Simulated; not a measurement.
**CH₅FO₂Si: a spread of methods and bases**

How do the results and run time of CH₅FO₂Si respond when the settings are drawn wide?

The runs use an electronic-structure code, Gaussian basis; the settings change from run to run.

### Step 1. The relaxed structure

An earlier PBE0-D4 in a triple-zeta def2 set relaxation fixed the geometry.

SMILES `OC[SiH](O)F`, 10 atoms, charge 0, spin multiplicity 1.

Atoms are counted from 1 here; the program's logs count them from 0.

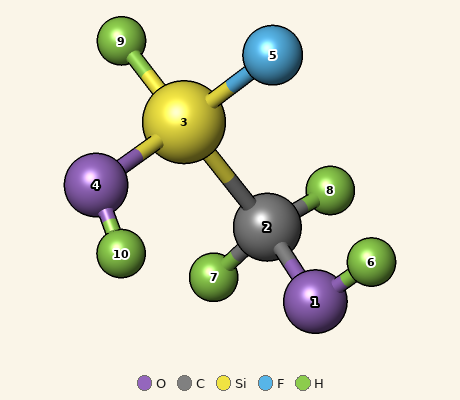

The structure; oxygen purple, carbon grey, silicon yellow, fluorine blue, hydrogen green; atoms are numbered from 1 in the order of the file.

### Step 2. wB97X/cc-pVTZ

Set apart from the defaults: density fitting with def2-universal-jkfit, a grid of angular degree 47, relativity set to scalar, the search for lower states set to full.

The input, in.yaml:

```yaml
crystal:
  periodic: [false, false, false]
  atoms:
    - {symbol: O, position_ang: [-1.076584, -0.939804, -0.902908]}
    - {symbol: C, position_ang: [-0.313203, -0.939167, 0.309221]}
    - {symbol: Si, position_ang: [0.551291, 0.718518, 0.446692]}
    - {symbol: O, position_ang: [1.404973, 1.004900, -0.911600]}
    - {symbol: F, position_ang: [-0.632804, 1.791387, 0.590057]}
    - {symbol: H, position_ang: [-1.814468, -0.334048, -0.790320]}
    - {symbol: H, position_ang: [0.418778, -1.745669, 0.212587]}
    - {symbol: H, position_ang: [-0.934503, -1.182556, 1.180363]}
    - {symbol: H, position_ang: [1.463385, 0.901550, 1.594179]}
    - {symbol: H, position_ang: [1.016433, 0.673689, -1.725372]}
basis:
  gaussian: {orbitals: cc-pVTZ, fitting: {mean_field: def2-universal-jkfit}, final_grid: {core_spheres: 20, valence_spheres: 16, degree: 47}}
hamiltonian: {xc: {name: wB97X}, pseudopotentials: {relativity: scalar}}
scf: {lower_state_search: full}
output: {forces: true}
```

Run with:

```bash
$ dft run in.yaml --threads 4 --pin off --events-out ev --progress --plain --max-ram 10444MiB
```

What it wrote:

```text
Functional definition: wB97X
  name "wB97X"
  cite "Chai & Head-Gordon, J. Chem. Phys. 128, 084106 (2008) doi:10.1063/1.2834918"
  cite "Becke, J. Chem. Phys. 107, 8554 (1997) doi:10.1063/1.475007"
  parameter omega = 0.3/bohr
  parameter cx = 0.157706
  parameter cx1 = 0.726479
  parameter cx2 = 1.04760
  parameter cx3 = -5.70635
  parameter cx4 = 13.2794
  parameter css1 = -4.33879
  parameter css2 = 18.2308
  parameter css3 = -31.7430
  parameter css4 = 17.2901
  parameter cos1 = 2.37031
  parameter cos2 = -11.3995
  parameter cos3 = 6.58405
  parameter cos4 = -3.78132
  # The coefficients of nought are those of the uniform gas.
  exchange = spin_sum(e_x_unif_sr(omega)*poly(b97_u_x, 1 - cx, cx1, cx2, cx3, cx4)) + cx*exact_x_sr(omega)
      + exact_x_lr(omega)
  correlation = spin_sum(e_c_pw_same_spin*poly(b97_u_same, 1, css1, css2, css3, css4))
      + integral(e_c_pw_opposite_spin*poly(b97_u_opposite, 1, cos1, cos2, cos3, cos4))
524 factors; integrals over basis functions are off by at most 1.1e0 eV
524 factors; integrals over basis functions are off by at most 7.2e-7 eV
mean field evaluation 1: about -15824.6891 eV, gradient 6.5e1 eV
mean field evaluation 2: about -15824.6888 eV, gradient 6.5e1 eV
mean field evaluation 4: about -15831.3009 eV, gradient 4.2e0 eV
mean field evaluation 8: about -15831.3416 eV, gradient 1.5e-1 eV
mean field evaluation 16: about -15831.3417 eV, gradient 3.4e-5 eV
mean field -15831.34166784 eV, -581.7910754242 hartree, gradient 3.4e-5 eV, S^2 0.000000; 0 other end points of the search recorded, 0 dependent functions left out
the calculation of the forces begins
reference -15831.34163764 eV, -581.7910743147 hartree; 25, 25 occupied and 199, 199 virtual orbitals, 524 factors
Total energy: -15831.34163764 eV, -581.7910743147 hartree
Relativity: scalar
Atom 0 at    -1.076584    -0.939804    -0.902908 Å, force    -0.160563     0.104631    -0.070234 eV/Å
Atom 1 at    -0.313203    -0.939167     0.309221 Å, force     0.067688    -0.097735     0.173663 eV/Å
Atom 2 at     0.551291     0.718518     0.446692 Å, force     0.211220    -0.267423     0.224906 eV/Å
Atom 3 at     1.404973     1.004900    -0.911600 Å, force     0.057700    -0.014428    -0.329488 eV/Å
Atom 4 at    -0.632804     1.791387     0.590057 Å, force    -0.288009     0.256623     0.029969 eV/Å
Atom 5 at    -1.814468    -0.334048    -0.790320 Å, force     0.102595    -0.093279    -0.021027 eV/Å
Atom 6 at     0.418778    -1.745669     0.212587 Å, force    -0.058998     0.048834     0.007358 eV/Å
Atom 7 at    -0.934503    -1.182556     1.180363 Å, force     0.045523     0.017342    -0.077726 eV/Å
Atom 8 at     1.463385     0.901550     1.594179 Å, force    -0.041212    -0.012366    -0.042947 eV/Å
Atom 9 at     1.016433     0.673689    -1.725372 Å, force     0.064055     0.057801     0.105525 eV/Å
Dipole moment:    -0.129639    -0.234540     0.071764 e Å
```

Wall time 3.6 s (4 threads, shared host); peak memory 0.54 GiB.

Largest force 0.408 eV/Å, dipole 1.33 D.

### Step 3. B2PLYP/cc-pVDZ

Options: charge -1, multiplicity 2, atoms shaken by 0.15 Å, a point charge of 1.00 e beside it.

The input, in.yaml:

```yaml
crystal:
  periodic: [false, false, false]
  atoms:
    - {symbol: O, position_ang: [-0.836746, -1.274780, -0.948601]}
    - {symbol: C, position_ang: [-0.446999, -1.144203, 0.575657]}
    - {symbol: Si, position_ang: [0.450655, 0.800722, 0.700991]}
    - {symbol: O, position_ang: [1.656618, 0.811275, -1.031208]}
    - {symbol: F, position_ang: [-0.865933, 1.960134, 0.550321]}
    - {symbol: H, position_ang: [-2.125804, -0.180041, -0.735089]}
    - {symbol: H, position_ang: [0.422139, -1.667578, 0.308212]}
    - {symbol: H, position_ang: [-0.895555, -1.174517, 1.336676]}
    - {symbol: H, position_ang: [1.699469, 0.810254, 1.522388]}
    - {symbol: H, position_ang: [1.231137, 0.434989, -1.946762]}
basis:
  gaussian: {orbitals: cc-pVDZ, point_charges: [{charge: 1.00, position_ang: [6.307, 0.228, 0.768]}]}
total_charge: -1
magnetization: {spin_polarized: true, initial_magnetization: 1}
hamiltonian: {xc: {name: B2PLYP}}
output: {forces: true}
```

Same command.

What it wrote:

```text
Functional definition: B2PLYP
  name "B2PLYP"
  cite "Grimme, J. Chem. Phys. 124, 034108 (2006) doi:10.1063/1.2148954"
  cite "Becke, Phys. Rev. A 38, 3098 (1988) doi:10.1103/PhysRevA.38.3098"
  cite "Lee, Yang & Parr, Phys. Rev. B 37, 785 (1988) doi:10.1103/PhysRevB.37.785"
  parameter a = 0.53
  parameter c = 0.27
  exchange = (1 - a)*b88_x + a*exact_x
  correlation = (1 - c)*lyp_c + c*(mp2_os + mp2_ss)
916 factors; integrals over basis functions are off by at most 1.3e-3 eV
mean field evaluation 1: about -15781.8346 eV, gradient 2.8e1 eV
mean field evaluation 2: about -15781.9016 eV, gradient 2.8e1 eV
mean field evaluation 4: about -15785.3874 eV, gradient 1.1e1 eV
mean field evaluation 8: about -15785.9539 eV, gradient 5.8e-1 eV
mean field evaluation 16: about -15785.9630 eV, gradient 8.6e-3 eV
mean field evaluation 32: about -15785.9630 eV, gradient 7.2e-6 eV
mean field -15785.96298000 eV, -580.1234394049 hartree, gradient 7.2e-6 eV, S^2 0.761527; 0 other end points of the search recorded, 0 dependent functions left out
9 core orbitals not correlated: weight in the atoms' cores, before any rotation towards them, 1.000 or more for the frozen orbitals, at most 0.000 for the correlated occupied ones
reference -15785.96313667 eV, -580.1234451625 hartree; 17, 16 occupied and 73, 74 virtual orbitals, 916 factors
second order -28.74725251 eV of doubles, -0.00000000 eV of singles
the calculation of the forces begins
Total energy: -15793.72489485 eV, -580.4086845144 hartree
Atom 0 at    -0.836746    -1.274780    -0.948601 Å, force    -0.748288     1.038324     3.953361 eV/Å
Atom 1 at    -0.446999    -1.144203     0.575657 Å, force     7.772417     3.575552   -16.263242 eV/Å
Atom 2 at     0.450655     0.800722     0.700991 Å, force    -1.626206    -2.636310    -5.223798 eV/Å
Atom 3 at     1.656618     0.811275    -1.031208 Å, force    -2.402616    -0.687283     0.102635 eV/Å
Atom 4 at    -0.865933     1.960134     0.550321 Å, force     2.502997    -0.577850     0.602020 eV/Å
Atom 5 at    -2.125804    -0.180041    -0.735089 Å, force     0.071560    -0.201430    -0.234697 eV/Å
Atom 6 at     0.422139    -1.667578     0.308212 Å, force     1.897353    -1.363709     1.321568 eV/Å
Atom 7 at    -0.895555    -1.174517     1.336676 Å, force    -8.013957    -1.471723    11.491925 eV/Å
Atom 8 at     1.699469     0.810254     1.522388 Å, force     0.394293     1.197588     0.553522 eV/Å
Atom 9 at     1.231137     0.434989    -1.946762 Å, force     0.521381     1.104458     3.793652 eV/Å
Dipole moment:     0.408070     0.318905     0.775692 e Å
```

It took 6 s on 4 threads, shared host.

Largest force 18.376 eV/Å, ⟨S²⟩ 0.762.

### Step 4. BHLYP/x2c-TZVPPall

Set apart from the defaults: atoms shaken by 0.08 Å, density fitting with def2-universal-jkfit.

The input, in.yaml:

```yaml
crystal:
  periodic: [false, false, false]
  atoms:
    - {symbol: O, position_ang: [-1.151029, -0.863217, -0.806176]}
    - {symbol: C, position_ang: [-0.337640, -0.891664, 0.388659]}
    - {symbol: Si, position_ang: [0.490084, 0.619239, 0.470000]}
    - {symbol: O, position_ang: [1.445956, 0.785369, -0.918242]}
    - {symbol: F, position_ang: [-0.642734, 1.552695, 0.546067]}
    - {symbol: H, position_ang: [-1.766823, -0.398677, -0.760441]}
    - {symbol: H, position_ang: [0.225432, -1.718947, 0.277475]}
    - {symbol: H, position_ang: [-0.970214, -1.218184, 1.084243]}
    - {symbol: H, position_ang: [1.420826, 1.096482, 1.674078]}
    - {symbol: H, position_ang: [0.978705, 0.600579, -1.729291]}
basis:
  gaussian: {orbitals: x2c-TZVPPall, fitting: {mean_field: def2-universal-jkfit}}
hamiltonian: {xc: {name: BHLYP}}
```

Same command.

What it wrote:

```text
Functional definition: BHLYP
  name "BHLYP"
  cite "Becke, J. Chem. Phys. 98, 1372 (1993) doi:10.1063/1.464304"
  cite "Becke, Phys. Rev. A 38, 3098 (1988) doi:10.1103/PhysRevA.38.3098"
  cite "Lee, Yang & Parr, Phys. Rev. B 37, 785 (1988) doi:10.1103/PhysRevB.37.785"
  parameter a = 0.5
  exchange = (1 - a)*b88_x + a*exact_x
  correlation = lyp_c
524 factors; integrals over basis functions are off by at most 1.7e0 eV
mean field evaluation 1: about -15822.4541 eV, gradient 6.9e1 eV
mean field evaluation 2: about -15821.5314 eV, gradient 7.3e1 eV
mean field evaluation 4: about -15829.8059 eV, gradient 2.3e0 eV
mean field evaluation 8: about -15829.8154 eV, gradient 2.6e-2 eV
mean field -15829.81538047 eV, -581.7349853980 hartree, gradient 2.2e-5 eV, S^2 0.000000; 0 other end points of the search recorded, 0 dependent functions left out
reference -15829.81554117 eV, -581.7349913037 hartree; 25, 25 occupied and 211, 211 virtual orbitals, 524 factors
Total energy: -15829.81554117 eV, -581.7349913037 hartree
Relativity: scalar
```

It took 1.6 s on 4 threads, shared host.

### Step 5. PBE0-DH/def2-SVP

Set apart from the defaults: high accuracy.

The input, in.yaml:

```yaml
crystal:
  periodic: [false, false, false]
  atoms:
    - {symbol: O, position_ang: [-1.076584, -0.939804, -0.902908]}
    - {symbol: C, position_ang: [-0.313203, -0.939167, 0.309221]}
    - {symbol: Si, position_ang: [0.551291, 0.718518, 0.446692]}
    - {symbol: O, position_ang: [1.404973, 1.004900, -0.911600]}
    - {symbol: F, position_ang: [-0.632804, 1.791387, 0.590057]}
    - {symbol: H, position_ang: [-1.814468, -0.334048, -0.790320]}
    - {symbol: H, position_ang: [0.418778, -1.745669, 0.212587]}
    - {symbol: H, position_ang: [-0.934503, -1.182556, 1.180363]}
    - {symbol: H, position_ang: [1.463385, 0.901550, 1.594179]}
    - {symbol: H, position_ang: [1.016433, 0.673689, -1.725372]}
basis:
  gaussian: {orbitals: def2-SVP}
hamiltonian: {xc: {name: PBE0-DH}}
accuracy: high
```

Same command.

What it wrote:

```text
Functional definition: PBE0-DH
  name "PBE0-DH"
  cite "Brémond & Adamo, J. Chem. Phys. 135, 024106 (2011) doi:10.1063/1.3604569"
  cite "Perdew, Burke & Ernzerhof, Phys. Rev. Lett. 77, 3865 (1996) doi:10.1103/PhysRevLett.77.3865"
  parameter a = 1/2
  parameter c = 1/8
  exchange = (1 - a)*pbe_x + a*exact_x
  correlation = (1 - c)*pbe_c + c*(mp2_os + mp2_ss)
2231 factors; integrals over basis functions are off by at most 3.5e-9 eV
mean field evaluation 1: about -15779.1121 eV, gradient 5.4e1 eV
mean field evaluation 2: about -15779.5089 eV, gradient 5.5e1 eV
mean field evaluation 4: about -15784.6291 eV, gradient 4.1e0 eV
mean field evaluation 8: about -15784.6889 eV, gradient 3.0e-1 eV
mean field evaluation 16: about -15784.6892 eV, gradient 5.9e-5 eV
mean field -15784.68916027 eV, -580.0766273933 hartree, gradient 7.5e-8 eV, S^2 0.000000; 0 other end points of the search recorded, 0 dependent functions left out
9 core orbitals not correlated: weight in the atoms' cores, before any rotation towards them, 1.000 or more for the frozen orbitals, at most 0.000 for the correlated occupied ones
reference -15784.68916190 eV, -580.0766274531 hartree; 16, 16 occupied and 74, 74 virtual orbitals, 2231 factors
second order -26.30995689 eV of doubles, -0.00000000 eV of singles
Total energy: -15787.97790651 eV, -580.1974865884 hartree
```

It took 3.1 s on 4 threads, shared host.

### Step 6. PBE/def2-TZVPD

This run has a point charge of -1.00 e beside it, D4 dispersion.

Changes to in.yaml since step 5:

```diff
@@ -14,4 +14,3 @@
 basis:
-  gaussian: {orbitals: def2-SVP}
-hamiltonian: {xc: {name: PBE0-DH}}
-accuracy: high
+  gaussian: {orbitals: def2-TZVPD, point_charges: [{charge: -1.00, position_ang: [5.656, 0.696, -0.136]}]}
+hamiltonian: {xc: {name: PBE}, dispersion: d4}
```

Launched as before.

What it wrote:

```text
Functional definition: PBE
  name "PBE"
  cite "Perdew, Burke & Ernzerhof, Phys. Rev. Lett. 77, 3865 (1996) doi:10.1103/PhysRevLett.77.3865"
  parent pbe
  parameter kappa = 0.804
  parameter beta = 0.06672455060314922
  exchange = pbe_x(kappa = kappa, mu = beta*pi^2/3)
  correlation = pbe_c(beta = beta)
1269 factors; their error is unknown
mean field evaluation 1: about -15787.9560 eV, gradient 8.9e1 eV
mean field evaluation 2: about -15738.6567 eV, gradient 1.8e2 eV
mean field evaluation 4: about -15800.9348 eV, gradient 1.5e1 eV
mean field evaluation 8: about -15801.3270 eV, gradient 3.3e-1 eV
mean field evaluation 16: about -15801.3022 eV, gradient 3.6e-4 eV
mean field -15801.30218127 eV, -580.6871446545 hartree, gradient 1.6e-5 eV, S^2 0.000000; 0 other end points of the search recorded, 0 dependent functions left out
reference -15801.30224275 eV, -580.6871469138 hartree; 25, 25 occupied and 220, 220 virtual orbitals, 1269 factors
Total energy: -15801.48806144 eV, -580.6939756246 hartree
```

Wall time 1.6 s (4 threads, shared host).

### Step 7. r2SCAN0/aug-cc-pVTZ

Set apart from the defaults: charge +1, multiplicity 2, D3(BJ) dispersion, the search for lower states set to off.

Changes to in.yaml since step 6:

```diff
@@ -14,3 +14,7 @@
 basis:
-  gaussian: {orbitals: def2-TZVPD, point_charges: [{charge: -1.00, position_ang: [5.656, 0.696, -0.136]}]}
-hamiltonian: {xc: {name: PBE}, dispersion: d4}
+  gaussian: {orbitals: aug-cc-pVTZ}
+total_charge: 1
+magnetization: {spin_polarized: true, initial_magnetization: 1}
+hamiltonian: {xc: {name: r2SCAN0}, dispersion: d3bj}
+scf: {lower_state_search: off}
+output: {forces: true}
```

Same command.

What it wrote:

```text
Warning: the engine holds no damping parameters fitted to this dispersion correction and functional, so the run takes those fitted to r2scan0 beside the three-body term, which d3bj leaves out (hamiltonian.dispersion, under Limitations)
Functional definition: r2SCAN0
  name "r2SCAN0"
  cite "Bursch, Neugebauer, Ehlert & Grimme, J. Chem. Phys. 156, 134105 (2022) doi:10.1063/5.0086040"
  cite "Furness, Kaplan, Ning, Perdew & Sun, J. Phys. Chem. Lett. 11, 8208 (2020) doi:10.1021/acs.jpclett.0c02405"
  cite "Furness, Kaplan, Ning, Perdew & Sun, J. Phys. Chem. Lett. 11, 9248 (2020) doi:10.1021/acs.jpclett.0c03077"
  parent r2scan
  parameter a = 0.25
  parameter k0 = 0.174
  parameter k1 = 0.065
  parameter a1 = 4.9479
  exchange = (1 - a)*r2scan_x(k0 = k0, k1 = k1, a1 = a1) + a*exact_x
  correlation = r2scan_c
these checks for a lower state are left out or cut short: stability, starts, cluster_reference, orbital_swaps, neighbouring_geometries, increment
1520 factors; their error is unknown
mean field evaluation 1: about -15780.9583 eV, gradient 7.1e1 eV
mean field evaluation 2: about -15755.7701 eV, gradient 1.1e2 eV
mean field evaluation 4: about -15797.2955 eV, gradient 1.2e1 eV
mean field evaluation 8: about -15797.7977 eV, gradient 4.0e-1 eV
mean field evaluation 16: about -15797.8332 eV, gradient 3.4e-3 eV
mean field -15797.83316707 eV, -580.5596607341 hartree, gradient 6.4e-6 eV, S^2 0.758631; 0 other end points of the search recorded, 0 dependent functions left out
the calculation of the forces begins
reference -15797.83318242 eV, -580.5596612979 hartree; 25, 24 occupied and 324, 325 virtual orbitals, 1520 factors
Total energy: -15797.89060698 eV, -580.5617716118 hartree
Atom 0 at    -1.076584    -0.939804    -0.902908 Å, force     2.040909     0.484138     2.391458 eV/Å
Atom 1 at    -0.313203    -0.939167     0.309221 Å, force    -2.270421    -3.620077    -2.266040 eV/Å
Atom 2 at     0.551291     0.718518     0.446692 Å, force     1.300930     4.201048    -0.476309 eV/Å
Atom 3 at     1.404973     1.004900    -0.911600 Å, force    -1.000495    -1.076515     0.600639 eV/Å
Atom 4 at    -0.632804     1.791387     0.590057 Å, force     0.395698    -1.194007    -0.104985 eV/Å
Atom 5 at    -1.814468    -0.334048    -0.790320 Å, force    -0.791644     0.060113    -0.036461 eV/Å
Atom 6 at     0.418778    -1.745669     0.212587 Å, force     0.275237     0.438535    -0.198039 eV/Å
Atom 7 at    -0.934503    -1.182556     1.180363 Å, force    -0.121061     0.947393     0.155309 eV/Å
Atom 8 at     1.463385     0.901550     1.594179 Å, force    -0.244833    -0.620792     0.137148 eV/Å
Atom 9 at     1.016433     0.673689    -1.725372 Å, force     0.415681     0.380163    -0.202720 eV/Å
Dipole moment:    -0.405676    -0.941149     0.091749 e Å
Checks for a lower state left out: stability, starts, cluster_reference, orbital_swaps, neighbouring_geometries, increment
```

It took 11 s on 4 threads, shared host; peak memory 1.5 GiB.

Largest force 4.837 eV/Å, ⟨S²⟩ 0.759.

### Step 8. r2SCAN0/aug-pcseg-2

Options: unrestricted orbitals, the search for lower states set to off.

Changes to in.yaml since step 7:

```diff
@@ -14,6 +14,5 @@
 basis:
-  gaussian: {orbitals: aug-cc-pVTZ}
-total_charge: 1
-magnetization: {spin_polarized: true, initial_magnetization: 1}
-hamiltonian: {xc: {name: r2SCAN0}, dispersion: d3bj}
+  gaussian: {orbitals: aug-pcseg-2}
+magnetization: {spin_polarized: true, initial_magnetization: 0}
+hamiltonian: {xc: {name: r2SCAN0}}
 scf: {lower_state_search: off}
```

Same command.

What it wrote:

```text
Functional definition: r2SCAN0
  name "r2SCAN0"
  cite "Bursch, Neugebauer, Ehlert & Grimme, J. Chem. Phys. 156, 134105 (2022) doi:10.1063/5.0086040"
  cite "Furness, Kaplan, Ning, Perdew & Sun, J. Phys. Chem. Lett. 11, 8208 (2020) doi:10.1021/acs.jpclett.0c02405"
  cite "Furness, Kaplan, Ning, Perdew & Sun, J. Phys. Chem. Lett. 11, 9248 (2020) doi:10.1021/acs.jpclett.0c03077"
  parent r2scan
  parameter a = 0.25
  parameter k0 = 0.174
  parameter k1 = 0.065
  parameter a1 = 4.9479
  exchange = (1 - a)*r2scan_x(k0 = k0, k1 = k1, a1 = a1) + a*exact_x
  correlation = r2scan_c
these checks for a lower state are left out or cut short: stability, starts, cluster_reference, orbital_swaps, neighbouring_geometries, increment
1442 factors; their error is unknown
mean field evaluation 1: about -15799.7455 eV, gradient 5.1e1 eV
mean field evaluation 2: about -15793.3521 eV, gradient 6.6e1 eV
mean field evaluation 4: about -15808.2126 eV, gradient 2.4e0 eV
mean field evaluation 8: about -15808.2340 eV, gradient 4.0e-2 eV
mean field evaluation 16: about -15808.2805 eV, gradient 4.0e-3 eV
mean field -15808.28050945 eV, -580.9435934850 hartree, gradient 8.1e-6 eV, S^2 0.000000; 0 other end points of the search recorded, 0 dependent functions left out
the calculation of the forces begins
reference -15808.28053212 eV, -580.9435943178 hartree; 25, 25 occupied and 324, 324 virtual orbitals, 1442 factors
Total energy: -15808.28053212 eV, -580.9435943178 hartree
Atom 0 at    -1.076584    -0.939804    -0.902908 Å, force    -0.245675     0.266296     0.163249 eV/Å
Atom 1 at    -0.313203    -0.939167     0.309221 Å, force     0.086927    -0.052543     0.091500 eV/Å
Atom 2 at     0.551291     0.718518     0.446692 Å, force    -0.065750     0.208950    -0.093652 eV/Å
Atom 3 at     1.404973     1.004900    -0.911600 Å, force    -0.358071    -0.188341    -0.063651 eV/Å
Atom 4 at    -0.632804     1.791387     0.590057 Å, force     0.285320    -0.267373    -0.057147 eV/Å
Atom 5 at    -1.814468    -0.334048    -0.790320 Å, force     0.284021    -0.246540    -0.063386 eV/Å
Atom 6 at     0.418778    -1.745669     0.212587 Å, force    -0.144609     0.135447     0.013351 eV/Å
Atom 7 at    -0.934503    -1.182556     1.180363 Å, force     0.097499     0.038066    -0.175589 eV/Å
Atom 8 at     1.463385     0.901550     1.594179 Å, force    -0.107282    -0.031421    -0.111894 eV/Å
Atom 9 at     1.016433     0.673689    -1.725372 Å, force     0.167621     0.137461     0.297218 eV/Å
Dipole moment:    -0.123666    -0.241308     0.085819 e Å
Checks for a lower state left out: stability, starts, cluster_reference, orbital_swaps, neighbouring_geometries, increment
```

Run time: 9.5 s. Hardware: 4 threads, shared host; peak memory 1.5 GiB.

Largest force 0.410 eV/Å, dipole 1.37 D, ⟨S²⟩ 0.000.

(Continued in part 2 of 2.)
